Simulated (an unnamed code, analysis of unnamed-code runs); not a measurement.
# H centre (neutral interstitial F) in BaF2: hyperfine coupling, PBE0, part 2 of 2

Subject: H centre (neutral interstitial F) in BaF2. Wanted: its hyperfine coupling, in one set-up (PBE0, 24-site cell, PBE lattice, 420 eV, k: the zone centre alone, relaxed with the hybrid). The model is a cell of 24 host atoms with 1 F put in. The isotropic coupling follows from the spin density at the nucleus, the nuclear g-factor and the total spin. Exact exchange opens the gap, stiffens bonds and lessens the self-interaction error, at many times the cost.

unnamed code; PBE0, 24-site cell, PBE lattice, 420 eV, k: the zone centre alone, relaxed with the hybrid.

So far: Set-up; Relaxation, charge 0.

**2. Relaxation, charge 0 (continued)**

Level of this step: plane-wave PAW DFT, PBE0; relaxation of all atoms of a defect supercell (unnamed code).

Step by step:

```csv
step,energy less that of the first step (eV),largest force component (eV/Å)
1,0.0000,0.9491
2,0.1185,0.9836
3,-0.2869,0.4337
4,-0.3630,0.1968
5,-0.3983,0.1736
6,-0.3937,0.2078
7,-0.4081,0.0174
```

Relaxation steps 2, 6 were tried and not accepted.

The run keeps the 6 symmetry operations that it works with, so distortions that break them were not tested.

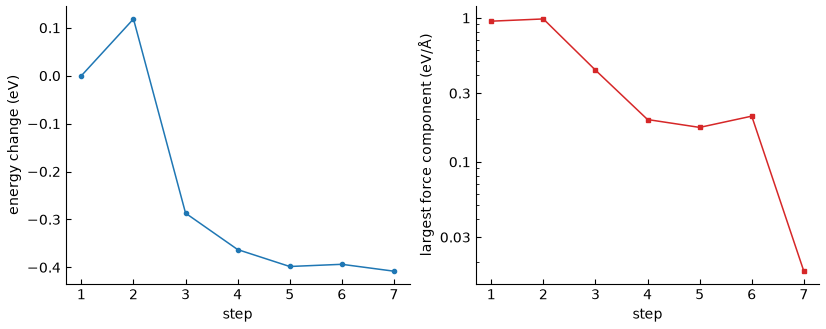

Energy and largest force along the relaxation.

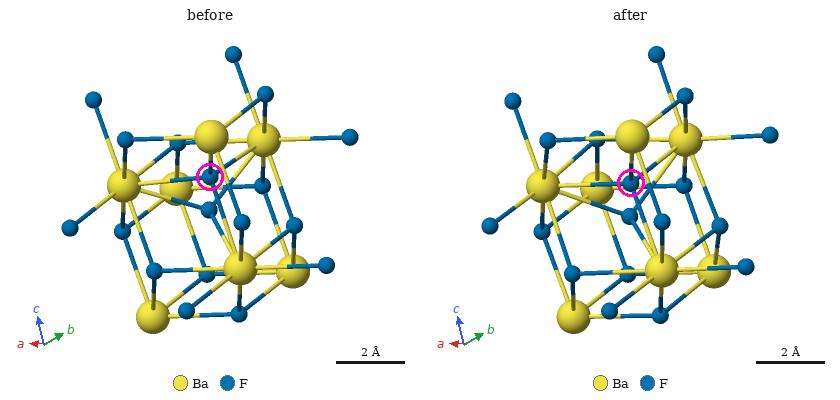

Before and after: the atoms that start within 5 Å of the centre. F3, which moves most, is ringed if it is among them.

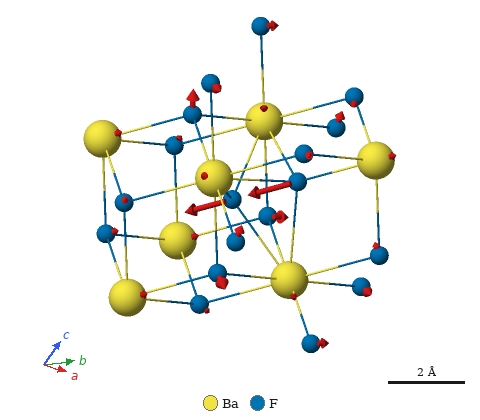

Displacements in the relaxation near the centre, exaggerated; the longest in the cell stands for 0.35 Å.

The atoms that moved most (Å):

```csv
atom,dx,dy,dz,length
F3,-0.203,-0.203,-0.203,0.352
F25,-0.192,-0.192,-0.192,0.333
F5,0.088,0.088,-0.076,0.146
F8,0.088,-0.076,0.088,0.146
F14,-0.076,0.088,0.088,0.146
F21,0.061,0.061,-0.022,0.089
F12,-0.022,0.061,0.061,0.089
F18,0.061,-0.022,0.061,0.089
```

Final coordinates:

```xyz
25
Lattice="0.0000 6.2460 6.2460 6.2460 0.0000 6.2460 6.2460 6.2460 0.0000" Properties=species:S:1:pos:R:3 pbc="T T T"
Ba    0.0433    0.0433    0.0433
F     1.5890    1.5890    1.5890
F     4.6836    4.6836    4.6836
Ba    3.1561    3.1561    0.0276
F     4.7725    4.7725    1.4858
F     7.8055    7.8055    4.7248
Ba    3.1561    0.0276    3.1561
F     4.7725    1.4858    4.7725
F     7.8055    4.7248    7.8055
Ba    6.2821    3.1000    3.1000
F     7.7676    4.7066    4.7066
F    10.9080    7.8685    7.8685
Ba    0.0276    3.1561    3.1561
F     1.4858    4.7725    4.7725
F     4.7248    7.8055    7.8055
Ba    3.1000    6.2821    3.1000
F     4.7066    7.7676    4.7066
F     7.8685   10.9080    7.8685
Ba    3.1000    3.1000    6.2821
F     4.7066    4.7066    7.7676
F     7.8685    7.8685   10.9080
Ba    6.2775    6.2775    6.2775
F     7.7978    7.7978    7.7978
F    10.9084   10.9084   10.9084
F     3.5618    3.5618    3.5618
```

Neighbours of F25 at the end:

```csv
atom,distance (Å)
F3,1.943
F5,2.691
F8,2.691
F14,2.691
Ba10,2.798
Ba19,2.798
Ba16,2.798
F15,3.061
F6,3.061
F9,3.061
```

Read from the output:

* free energy: -61413.6851 eV
* total moment: 1 μB
* integral of the absolute spin density: 1.125 μB
* spin contamination: 0.006096

The relaxation ends 16 meV an atom lower, with a largest force component of 0.017 eV/Å.

**3. Contact spin densities**

The relaxed structure is kept, and the final numbers are taken at the final level and k-points.

This step: plane-wave PAW DFT, PBE0; single point of a defect supercell.

point/input.yaml reads:

```yaml
crystal:
  lattice:
    - [0.0, 6.24599127, 6.24599127]
    - [6.24599127, 0.0, 6.24599127]
    - [6.24599127, 6.24599127, 0.0]
  atoms:
    - { symbol: Ba, position: [0.003463733, 0.003463733, 0.003463733] }
    - { symbol: F, position: [0.12719893, 0.12719893, 0.12719893] }
    - { symbol: F, position: [0.374929797, 0.374929797, 0.374929797] }
[... 1 atom line left out ...]
    - { symbol: F, position: [0.118942059, 0.118942059, 0.645147645] }
[... 2 atom lines left out ...]
    - { symbol: F, position: [0.118942059, 0.645147645, 0.118942059] }
[... 1 atom line left out ...]
    - { symbol: Ba, position: [-0.006568456, 0.502893795, 0.502893795] }
    - { symbol: F, position: [0.131738544, 0.621808164, 0.621808164] }
[... 2 atom lines left out ...]
    - { symbol: F, position: [0.645147645, 0.118942059, 0.118942059] }
[... 1 atom line left out ...]
    - { symbol: Ba, position: [0.502893795, -0.006568456, 0.502893795] }
    - { symbol: F, position: [0.621808164, 0.131738544, 0.621808164] }
[... 1 atom line left out ...]
    - { symbol: Ba, position: [0.502893795, 0.502893795, -0.006568456] }
    - { symbol: F, position: [0.621808164, 0.621808164, 0.131738544] }
[... 1 atom line left out ...]
    - { symbol: Ba, position: [0.502521403, 0.502521403, 0.502521403] }
[... 2 atom lines left out ...]
    - { symbol: F, position: [0.285125936, 0.285125936, 0.285125936] }
basis:
  ecutwfc: 420
  xc_grid: 2
hamiltonian:
  xc: pbe0
kpoints:
  mp_grid: { grid: [1, 1, 1] }
magnetization:
  spin_polarized: true
  initial_magnetization: 1
  spin_locking: { lock_magnetization: hard }
scf:
  occupations: { method: fermi_dirac, width: 0.01 }
  max_iter: 120
output:
  forces: true
  efg: {}
  eigenvalues: true
checkpoint:
  read: "../relax.run"
```

Command:

```sh
dft run input.yaml --threads 2 --pin off --max-ram 3768MiB --backend cpu --events-out ev --progress --plain --runs-dir out
```

Numbers of over 12 decimals in the logs are rounded to 6 here.

What it wrote:

```text
[...]
Ba: output.efg is read without spin–orbit coupling, which moves field gradients at and beside such atoms by some per cent and up to a factor of two; PAW files take it under magnetization.noncollinear and magnetization.spin_orbit
[...]
Crystal: 25 atoms, lattice volume = 487.342 Å³
Basis set: ecut = 420 eV, 9505 PW (Γ), exchange–correlation on 120×120×120 points (8 copies of the dense FFT grid, shifted against one another)
Bands: 125, of which v1, the nominal top of the filled ones, is band 100 counted from 1 (99 counted from 0)
Symmetry: 6 space group operations
[...]
k-points: 1
[...]
Stability of the state it starts from, as read at its close in the collinear treatment: not read, because the functional holds exact exchange (a hybrid, or Hartree-Fock), whose exchange loop this test does not read (fock_operator); its run was given moments
[...]
Frozen-core exchange: fock
[...]
atom  10  Ba V_zz =    -4.288860   η = 0.3032   by run symmetry: allowed
[...]
atom  14  F  V_zz =    -1.376882   η = 0.0746   by run symmetry: allowed
[...]
atom  16  Ba V_zz =    -4.288860   η = 0.3032   by run symmetry: allowed
[...]
atom  19  Ba V_zz =    -4.288860   η = 0.3032   by run symmetry: allowed
[...]
atom  20  F  V_zz =    +0.340294   η = 0.6251   by run symmetry: allowed
[...]
atom  22  Ba V_zz =    +6.899500   η = 0.0000   by run symmetry: allowed
[...]
atom  25  F  V_zz =   +33.294682   η = 0.0000   by run symmetry: allowed
[...]
--- Band table (eV) ---
[...]
[key lines of the parts left out:]
Magnetization: 1.0000 μB (100.0000 up, 99.0000 down)
Free energy (F): -61413.685053 eV
Fermi energy:    3.194359 (↑ 5.923028, ↓ 3.193837) eV
```

The job ended after 96 s (2 threads of Arm Neoverse N1, shared host; peak memory 0.97 GiB).

The column dr2 measures how far the density is from self-consistency, as an energy; F and HF (Harris–Foulkes) agree once it is small.

Read from the output:

- free energy: -61413.6851 eV
- total moment: 1 μB
- integral of the absolute spin density: 1.125 μB
- spin contamination: 0.006096

The largest moments in the atoms' spheres: F25 0.59, F3 0.37, Ba22 0.01, F9 0.00, F15 0.00, F6 0.00 μB.

Isotropic hyperfine couplings from the contact spin densities (Fermi contact term with core polarisation, no dipolar part), the largest:

```csv
atom,isotope,distance from the centre (Å),contact spin density (e/Å³),A (MHz)
F3,19F,0.80,0.949,591.9
F25,19F,1.14,0.734,457.6
Ba10,137Ba,2.60,-0.108,-8.0
Ba16,137Ba,2.60,-0.108,-8.0
Ba19,137Ba,2.60,-0.108,-8.0
F5,19F,2.84,-0.00543,-3.4
F8,19F,2.84,-0.00543,-3.4
F14,19F,2.84,-0.00543,-3.4
F23,19F,5.20,0.00363,2.3
F6,19F,3.80,0.00262,1.6
```

**4. Results**

| Quantity | Value |
| --- | --- |
| 19F on the interstitial side, contact part | 457.6 MHz |
| 19F on the lattice side, contact part | 591.9 MHz |
| integral of the absolute spin density | 1.12 μB |
| time of the whole chain | 17 min on 2 threads |

In words: 19F on the interstitial side, contact part: computed 457.6 MHz, measured 742.7 MHz; 285.1 MHz (38 %) below the measurement. 19F on the lattice side, contact part: computed 591.9 MHz, measured 689.4 MHz; 97.5 MHz (14 %) below the measurement. Only the isotropic (Fermi contact) part is computed, with core polarisation; no vibrational averaging. Limits: the zone centre alone is a coarse sampling for this cell; the periodic copies of the defect are only 8.8 Å apart.

[Logs are printed without paths, hosts, clocks, repeated set-up lines and the standing remarks that a program may print on its own settings, such as how far it seeks lower states.]

[Hosts, paths, dates, database ids (printed as entryN), source tags and the programs' standing remarks are cut or masked in the printed files.]

[For some hosts the program warned that the k-mesh of the response run may be too coarse for force constants and the static dielectric constant; such warnings are not shown here.]
